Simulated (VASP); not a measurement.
# ZnAg: accuracy against cost in the PAW data sets and k-mesh, part 3 of 3

Aim: find what the PAW data sets and k-mesh change for ZnAg, and what they cost. The atoms are off their equilibrium sites, so that forces can be compared too. The series runs use r2SCAN. The atoms of the start are displaced at random from the sites of a Pm-3m cell.

VASP 6.6.1, plane waves and PAW; the level of theory is named at each step.

Still holding for the runs below: This run has no spin polarisation. Its electron count is odd, so without a moment it is a metal by construction.

So far. Step 12 (K-mesh: 8 8 8): Against the run before the energy moves by -45.86 meV an atom and the pressure by -0.33 GPa, after 14 cycles in 49 s.

## Step 13: K-mesh: 10 10 10 (continued)

Level of this step: r2SCAN; plane waves and PAW (Zn, Ag) (VASP).

OUTCAR, selected parts (step 13):

```text
  Total       -0.2826152     -0.2828246     -0.2908368      0.0140578     -0.0139952     -0.0593016
  in kB      -14.4043968    -14.4150692    -14.8234406      0.7165019     -0.7133118     -3.0224985
  external PRESSURE =     -14.5476355 kB  Pullay stress =       0.0000000 kB

 POSITION                                       TOTAL-FORCE (eV/Angst)
 -----------------------------------------------------------------------------------
      1.54917      1.58295      1.62662         0.212444      0.058732     -0.223235
      0.03239      0.01958      3.14381        -0.212444     -0.058732      0.223235
 -----------------------------------------------------------------------------------
    total drift:                               -0.005215      0.013183     -0.020007

  FREE ENERGIE OF THE ION-ELECTRON SYSTEM (eV)
  ---------------------------------------------------
  free  energy   TOTEN  =       -30.3002879316 eV

  energy  without entropy=      -30.2941777402  energy(sigma->0) =      -30.29723284

[... 1 part as in an earlier step ...]

[... 2 further parts left out ...]
[key lines of the parts left out:]
E-fermi :   6.3502
```

Against the run before the energy moves by +10.10 meV an atom and the pressure by -0.25 GPa, after 13 cycles in 83 s.

## Step 14: K-mesh: 13 13 13

File INCAR:

```
SYSTEM = ZnAg
PREC = Accurate
ENCUT = 400
EDIFF = 1E-06
NELM = 100
ISMEAR = -1
SIGMA = 0.05
LREAL = .FALSE.
ALGO = Normal
METAGGA = R2SCAN
LASPH = .TRUE.
NBANDS = 17
LORBIT = 11
LWAVE = .FALSE.
LCHARG = .FALSE.
KPAR = 2
ISIF = 2
```

File POSCAR:

```
ZnAg
1.0
    3.1560000000      0.0000000000      0.0000000000
    0.0000000000      3.1560000000      0.0000000000
    0.0000000000      0.0000000000      3.1560000000
Zn Ag
1 1
Direct
    0.4908640000      0.5015670000      0.5154050000
    0.0102620000      0.0062040000     -0.0038610000
```

File KPOINTS:

```
Automatic mesh
0
Gamma
13 13 13
0 0 0
```

PAW data sets: Zn and Ag (PBE family, release 64).

Run with:

```sh
> mpirun -np 2 vasp_std
```

The log of the run:

```text
[... set-up lines as in an earlier step ...]
 entering main loop
       N       E                     dE             d eps       ncg     rms          rms(c)
DAV:   1     0.788490940525E+02    0.78849E+02   -0.10067E+04 38518   0.149E+03
DAV:   2    -0.317838502398E+02   -0.11063E+03   -0.10680E+03 38236   0.285E+02
DAV:   3    -0.354085609346E+02   -0.36247E+01   -0.36109E+01 41997   0.625E+01
DAV:   4    -0.354343146358E+02   -0.25754E-01   -0.25749E-01 42344   0.454E+00
[...]
DAV:  14    -0.303038359031E+02    0.14159E-05   -0.21933E-07 19717   0.502E-03    0.564E-03
DAV:  15    -0.303038373259E+02   -0.14228E-05   -0.33564E-07 19843   0.100E-02    0.823E-04
DAV:  16    -0.303038378992E+02   -0.57325E-06   -0.63824E-08 19123   0.393E-03
   1 F= -.30303838E+02 E0= -.30301056E+02  d E =-.556419E-02
```

It took 3.5 min on 2 MPI ranks of Intel Xeon 6975P-C (Granite Rapids), shared host; peak memory 1 GiB; 7 min of CPU time.

From OUTCAR (step 14):

```text
  Total       -0.2799492     -0.2777308     -0.2881864      0.0136667     -0.0136115     -0.0577290
  in kB      -14.2685144    -14.1554484    -14.6883518      0.6965655     -0.6937531     -2.9423435
  external PRESSURE =     -14.3707715 kB  Pullay stress =       0.0000000 kB

 POSITION                                       TOTAL-FORCE (eV/Angst)
 -----------------------------------------------------------------------------------
      1.54917      1.58295      1.62662         0.212085      0.058574     -0.222862
      0.03239      0.01958      3.14381        -0.212085     -0.058574      0.222862
 -----------------------------------------------------------------------------------
    total drift:                               -0.005013      0.013229     -0.020186

  FREE ENERGIE OF THE ION-ELECTRON SYSTEM (eV)
  ---------------------------------------------------
  free  energy   TOTEN  =       -30.3038378992 eV

  energy  without entropy=      -30.2982737139  energy(sigma->0) =      -30.30105581

[... 1 part as in an earlier step ...]

[... 2 further parts left out ...]
[key lines of the parts left out:]
E-fermi :   6.2761
```

Against the run before the energy moves by -1.91 meV an atom and the pressure by +0.02 GPa, after 16 cycles in 3.5 min.

## Step 15: The k-mesh series as a table

This step: convergence of r2SCAN results with the mesh; plane waves and PAW (VASP 6.6.1).

No new run; the numbers come from the runs before.

Differences are taken from the run with 13 13 13. Results of the series, by row:

```
 setting     status  energy less the reference (meV/atom)  pressure (GPa)  largest force difference (meV/Å)  SCF cycles  wall time (s)
   2 2 2  converged                                   117          -5.152                             27.82          15            5.2
   3 3 3  converged                                 164.4          -1.703                              16.5          16            6.8
   4 4 4  converged                                -22.98          -2.442                             23.29          15             11
   5 5 5  converged                                -8.802         -0.7731                             2.081          14           14.8
   6 6 6  converged                                 37.67         -0.8764                             9.222          13             22
   8 8 8  converged                                -8.185          -1.205                             3.102          14             49
10 10 10  converged                                 1.911          -1.455                             0.373          13             83
13 13 13  converged                                     0          -1.437                                 0          16            211
```

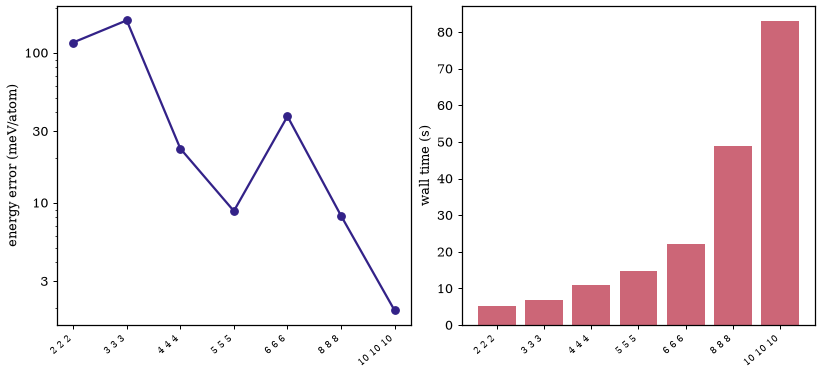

The energy error in size, against the reference run (errors under 0.01 are drawn at 0.01), and the wall time by setting.

## Step 16: Results

```
spread of the pressure over the PAW data sets                          : 3.14 GPa
k-mesh from which the energy stays within 10 meV/atom of the reference : 8 8 8
k-mesh from which the energy stays within 1 meV/atom of the reference  : none before the reference itself
k-mesh from which the pressure stays within 0.2 GPa of the reference   : 10 10 10
spread of the pressure over the k-mesh                                 : 4.38 GPa
spread of the energy over the k-mesh                                   : 187 meV/atom
```

**Reading.** The choice of data set moves the pressure between -4.35 GPa (gw 64: Zn_sv_GW Ag_sv_GW) and -1.20 GPa (minimal 64: Zn Ag); the cutoffs differ too (400 and 530 eV). No run before the reference (13 13 13) settles within 1 meV an atom of it; the nearest step is off by +1.9 meV an atom, -0.02 GPa, 0.4 meV/Å in forces. The pressure holds within 0.2 GPa from 10 10 10 on. The energy swings above and below the reference, since the sum over k-points is not variational. A metal's Fermi surface slows this convergence. Differences are taken from the run with 13 13 13, which is itself not the exact limit. Data sets differ in their zero of energy, so energies are not compared. The runs at 2 2 2; 3 3 3; 6 6 6 are over 30 meV an atom or 2 GPa off and describe the material poorly.

[Lines on the potential files, build, host, timing and source positions are cut from VASP's logs without a mark.]

[Logs are printed without paths, hosts, clocks, repeated set-up lines and the standing remarks that a program may print on its own settings, such as how far it seeks lower states.]

[Hosts, paths, dates, database ids (printed as entryN), source tags and the programs' standing remarks are cut or masked in the printed files.]

[A measured line is paired with the nearest computed mode of its activity, which favours agreement.]

[In band tables of VASP the shares of atoms and orbitals are scaled to a sum of 1 inside the atoms' spheres.]
